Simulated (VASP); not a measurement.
**Interstitial C in a supercell of ZrN**

How easily does interstitial C form in ZrN? The host is relaxed first, then a supercell is run with and without the defect. The start is a cell from a database of measured crystal structures.

Method: PBE; plane waves and PAW (Zr_sv, N), in the first sound run; inputs show where later runs differ, in VASP 6.6.1.

The database entry behind the starting cell differs from later determinations by our own check (an axis about 0.5 % long against later determinations), so it need not match the best structure at ambient conditions.

## Step 1: The host crystal

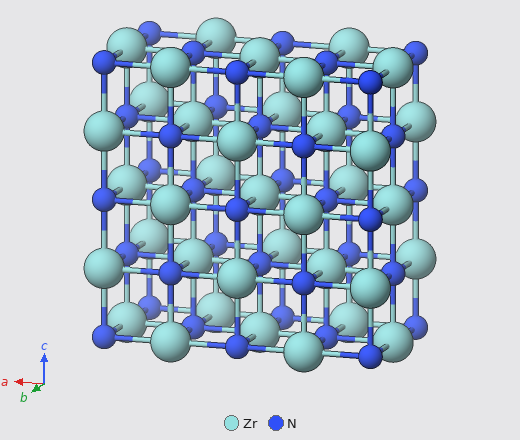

Start, viewed from a free direction; zirconium light teal, nitrogen blue. 2×1×2 cells are drawn. This picture shows the conventional cell, with its axes. Some periodic images of atoms are drawn too.

As a file:

```
Zr N
1.0
     0.00000    2.30000    2.30000
     2.30000    0.00000    2.30000
     2.30000    2.30000    0.00000
Zr N
1 1
Cartesian
  2.3000 2.3000 2.3000
  0.0000 0.0000 0.0000
```

## Step 2: The host at zero pressure

First cell and atoms are relaxed at a raised cutoff, so that later runs start from this functional's own cell.

INCAR reads:

```
SYSTEM = ZrN
PREC = Accurate
ENCUT = 520
EDIFF = 1E-06
NELM = 120
ISMEAR = 0
SIGMA = 0.05
LREAL = .FALSE.
ALGO = Normal
GGA = PE
NBANDS = 14
LORBIT = 11
LWAVE = .FALSE.
LCHARG = .FALSE.
KPAR = 4
IBRION = 2
NSW = 40
ISIF = 3
EDIFFG = -0.02
POTIM = 0.4
```

POSCAR reads:

```
ZrN
1.0
    0.0000000000      2.3000000000      2.3000000000
    2.3000000000      0.0000000000      2.3000000000
    2.3000000000      2.3000000000      0.0000000000
Zr N
1 1
Direct
    0.5000000000      0.5000000000      0.5000000000
    0.0000000000      0.0000000000      0.0000000000
```

KPOINTS reads:

```
Automatic mesh
0
Gamma
7 7 7
0 0 0
```

PAW data sets: Zr_sv and N (PBE family, release 64).

The run is started by

```console
$ mpirun -np 4 vasp_std
```

The program printed:

```text
[banner, memory and clock lines left out]
running    4 mpi-ranks, on    1 nodes
 distrk:  each k-point on    1 cores,    4 groups
 distr:  one band on    1 cores,    1 groups

 POSCAR found type information on POSCAR ZrN
 POSCAR found :  2 types and       2 ions
 LDA part: xc-table for (Slater+PW92), standard interpolation
 POSCAR, INCAR and KPOINTS ok, starting setup
 FFT: planning ... GRIDC
 FFT: planning ... GRID_SOFT
 FFT: planning ... GRID
 WAVECAR not read
 entering main loop
       N       E                     dE             d eps       ncg     rms          rms(c)
DAV:   1     0.111973408573E+03    0.11197E+03   -0.90466E+03   560   0.120E+03
DAV:   2    -0.168355834069E+02   -0.12881E+03   -0.12126E+03   722   0.323E+02
DAV:   3    -0.237130959792E+02   -0.68775E+01   -0.68391E+01   884   0.665E+01
DAV:   4    -0.238189692713E+02   -0.10587E+00   -0.10583E+00   698   0.593E+00
DAV:   5    -0.238200157574E+02   -0.10465E-02   -0.10465E-02   706   0.507E-01    0.213E+01
DAV:   6    -0.205024046100E+02    0.33176E+01   -0.92214E+00   602   0.289E+01    0.791E+00
DAV:   7    -0.203830176572E+02    0.11939E+00   -0.71506E-01   664   0.765E+00    0.667E+00
DAV:   8    -0.203733031947E+02    0.97145E-02   -0.29838E-01   650   0.501E+00    0.381E+00
DAV:   9    -0.203549809409E+02    0.18322E-01   -0.77183E-02   638   0.246E+00    0.961E-01
DAV:  10    -0.203548484817E+02    0.13246E-03   -0.17336E-03   726   0.486E-01    0.385E-01
DAV:  11    -0.203547254362E+02    0.12305E-03   -0.68256E-04   662   0.240E-01    0.784E-02
DAV:  12    -0.203547176743E+02    0.77618E-05   -0.18027E-05   668   0.372E-02    0.486E-03
DAV:  13    -0.203547173683E+02    0.30601E-06   -0.33690E-07   414   0.579E-03
   1 F= -.20354717E+02 E0= -.20354110E+02  d E =-.203547E+02
 curvature:   0.00 expect dE= 0.000E+00 dE for cont linesearch  0.000E+00
 trial: gam= 0.00000 g(F)=  0.366E-66 g(S)=  0.239E-03 ort = 0.000E+00 (trialstep = 0.100E+01)
 search vector abs. value=  0.239E-03
 bond charge predicted
       N       E                     dE             d eps       ncg     rms          rms(c)
DAV:   1    -0.203561190770E+02   -0.14014E-02   -0.47764E-02   608   0.228E+00    0.482E-01
DAV:   2    -0.203548798444E+02    0.12392E-02   -0.27537E-03   656   0.562E-01    0.146E-01
DAV:   3    -0.203546352338E+02    0.24461E-03   -0.14895E-03   834   0.314E-01    0.675E-02
DAV:   4    -0.203546625799E+02   -0.27346E-04   -0.21859E-05   686   0.501E-02    0.357E-02
DAV:   5    -0.203546897323E+02   -0.27152E-04   -0.22411E-05   870   0.246E-02    0.128E-02
DAV:   6    -0.203546966554E+02   -0.69230E-05   -0.56151E-06   864   0.143E-02    0.287E-03
DAV:   7    -0.203546968533E+02   -0.19792E-06   -0.60117E-08   322   0.278E-03
   2 F= -.20354697E+02 E0= -.20354090E+02  d E =0.205150E-04
 trial-energy change:    0.000021  1 .order    0.000022   -0.000239    0.000283
 step:   0.4579(harm=  0.4579)  dis= 0.00000  next Energy=   -20.354772 (dE=-0.548E-04)
 bond charge predicted
       N       E                     dE             d eps       ncg     rms          rms(c)
DAV:   1    -0.203551927392E+02   -0.49608E-03   -0.14032E-02   602   0.123E+00    0.261E-01
DAV:   2    -0.203548347180E+02    0.35802E-03   -0.81001E-04   656   0.305E-01    0.789E-02
DAV:   3    -0.203547643257E+02    0.70392E-04   -0.43498E-04   834   0.169E-01    0.363E-02
DAV:   4    -0.203547693269E+02   -0.50012E-05   -0.62233E-06   680   0.268E-02    0.193E-02
DAV:   5    -0.203547732462E+02   -0.39193E-05   -0.66143E-06   842   0.133E-02    0.700E-03
DAV:   6    -0.203547730220E+02    0.22427E-06   -0.15400E-06   646   0.772E-03
   3 F= -.20354773E+02 E0= -.20354166E+02  d E =-.556536E-04
 curvature:  -0.23 expect dE=-0.799E-08 dE for cont linesearch -0.799E-08
 trial: gam= 0.00000 g(F)=  0.576E-60 g(S)=  0.349E-07 ort =-0.289E-05 (trialstep = 0.892E+00)
 search vector abs. value=  0.350E-07
 reached required accuracy - stopping structural energy minimisation
```

Run time: 7 s. Hardware: 4 MPI ranks of Intel Xeon Platinum 8488C (Sapphire Rapids), shared host; peak memory 0.56 GiB.

Lines that name or quote the potential files are left out of all logs, and their timing lines are given in words.

From OUTCAR (step 2):

```text
ion  position               nearest neighbor table
   1  0.500  0.500  0.500-   2 2.30   2 2.30   2 2.30   2 2.30   2 2.30   2 2.30
   2  0.000  0.000  0.000-   1 2.30   1 2.30   1 2.30   1 2.30   1 2.30   1 2.30

  LATTYP: Found a face centered cubic cell.
 ALAT       =     4.6000000000

 Subroutine GETGRP returns: Found 48 space group operations
 (whereof 48 operations were pure point group operations)

The static configuration has the point symmetry O_h .

 Found     20 irreducible k-points:

   k-points           NKPTS =     20   k-points in BZ     NKDIM =     20   number of bands    NBANDS=     14

   dimension x,y,z NGX =    24 NGY =   24 NGZ =   24
   dimension x,y,z NGXF=    48 NGYF=   48 NGZF=   48

   ENCUT  =  520.0 eV  38.22 Ry    6.18 a.u.   6.05  6.05  6.05*2*pi/ulx,y,z

   NELECT =      17.0000    total number of electrons

 k-points in reciprocal lattice and weights: Automatic mesh
   0.00000000  0.00000000  0.00000000       0.003
   0.14285714  0.00000000  0.00000000       0.023
   0.28571429  0.00000000  0.00000000       0.023
   0.42857143  0.00000000  0.00000000       0.023
   0.14285714  0.14285714  0.00000000       0.017
   0.28571429  0.14285714  0.00000000       0.070
   0.42857143  0.14285714  0.00000000       0.070
  -0.42857143  0.14285714  0.00000000       0.070
  -0.28571429  0.14285714  0.00000000       0.070
[...]
-0.42857143  0.42857143  0.14285714       0.070
  -0.28571429  0.42857143  0.14285714       0.070

 average (electrostatic) potential at core
       1 -72.4678       2 -57.6935

 E-fermi :  12.0345

 k-point     1 :       0.0000    0.0000    0.0000
  band No.  band energies     occupation
    ...
      7       9.2095      2.00000
      8       9.2095      2.00000
      9      11.4726      2.00000
     10      11.4726      2.00000
     11      11.4726      2.00000
     12      13.4346      0.00000
     13      13.4346      0.00000
     14      14.6638      0.00000

 k-point     2 :       0.1429    0.0000    0.0000
  band No.  band energies     occupation
    ...
      7       8.2797      2.00000
      8       8.2797      2.00000
      9      11.8993      1.99987
     10      12.0203      1.31251
     11      12.0203      1.31251
     12      14.7346      0.00000
     13      14.7346      0.00000
     14      15.7342      0.00000

 k-point     3 :       0.2857    0.0000    0.0000
  band No.  band energies     occupation
    ...
      4     -15.4241      2.00000
      5      -3.1082      2.00000
      6       5.7862      2.00000
      7       7.0189      2.00000
      8       7.0189      2.00000
      9      12.7731      0.00000
     10      13.3056      0.00000
     11      13.3056      0.00000
     12      17.1388      0.00000
     13      17.1388      0.00000
    ...

  Total        0.0007762      0.0007762      0.0007762     -0.0000000      0.0000000      0.0000000
  in kB        0.0511950      0.0511950      0.0511950     -0.0000000      0.0000000      0.0000000
  external PRESSURE =       0.0511950 kB  Pullay stress =       0.0000000 kB

  energy-cutoff  :      520.00
  volume of cell :       24.29
      direct lattice vectors                 reciprocal lattice vectors
     0.000000000  2.298693627  2.298693627    -0.217514850  0.217514850  0.217514850
     2.298693627  0.000000000  2.298693627     0.217514850 -0.217514850  0.217514850
     2.298693627  2.298693627  0.000000000     0.217514850  0.217514850 -0.217514850

 POSITION                                       TOTAL-FORCE (eV/Angst)
 -----------------------------------------------------------------------------------
      2.29869      2.29869      2.29869        -0.000000     -0.000000     -0.000000
      0.00000      0.00000      0.00000         0.000000      0.000000      0.000000
 -----------------------------------------------------------------------------------
    total drift:                                0.000000     -0.000000      0.000000

  FREE ENERGIE OF THE ION-ELECTRON SYSTEM (eV)
  ---------------------------------------------------
  free  energy   TOTEN  =       -20.3547730220 eV

  energy  without entropy=      -20.3535585456  energy(sigma->0) =      -20.35416578

 reached required accuracy - stopping structural energy minimisation

 total charge
# of ion       s       p       d       tot
------------------------------------------
    1        2.159   6.028   1.665   9.852
    2        1.242   2.469   0.000   3.711
--------------------------------------------------
tot          3.401   8.497   1.665  13.562

[... 3 further parts left out ...]
```

CONTCAR:

```
ZrN
   1.00000000000000
     0.0000000000000000    2.2986936270659122    2.2986936270659122
     2.2986936270659122    0.0000000000000000    2.2986936270659122
     2.2986936270659122    2.2986936270659122    0.0000000000000000
  Zr              N
     1     1
Direct
     0.5000000000000000    0.5000000000000000    0.5000000000000000
     0.0000000000000000    0.0000000000000000    0.0000000000000000
```

This run has no spin polarisation. Its electron count is odd, so without a moment it is a metal by construction. The k-mesh is coarse for a metal. The run keeps the 48 symmetry operations of its start, so it cannot find a distortion of lower symmetry.

Little changed from the start: no atom moved by 0.005 Å and no cell edge by 0.1 %.

Numbers from this step:

- electronic cycles: 26
- electrons: 17
- free energy (TOTEN): -20.35 eV
- energy at zero smearing: -20.35 eV
- Fermi energy: 12.03 eV
- metallic: yes

The run ended after 3 ionic steps, 0.000 eV below its first step, once forces and stress met EDIFFG = -0.02.

(Part 1 of 6 ends here.)

[Lines on the potential files, build, host, timing and source positions are cut from VASP's logs without a mark.]

[Logs are printed without paths, hosts, clocks, repeated set-up lines and the standing remarks that a program may print on its own settings, such as how far it seeks lower states.]

[Hosts, paths, dates, database ids (printed as entryN), source tags and the programs' standing remarks are cut or masked in the printed files.]

[Runs that stopped without an error message from VASP are left out.]

[In band tables of VASP the shares of atoms and orbitals are scaled to a sum of 1 inside the atoms' spheres.]
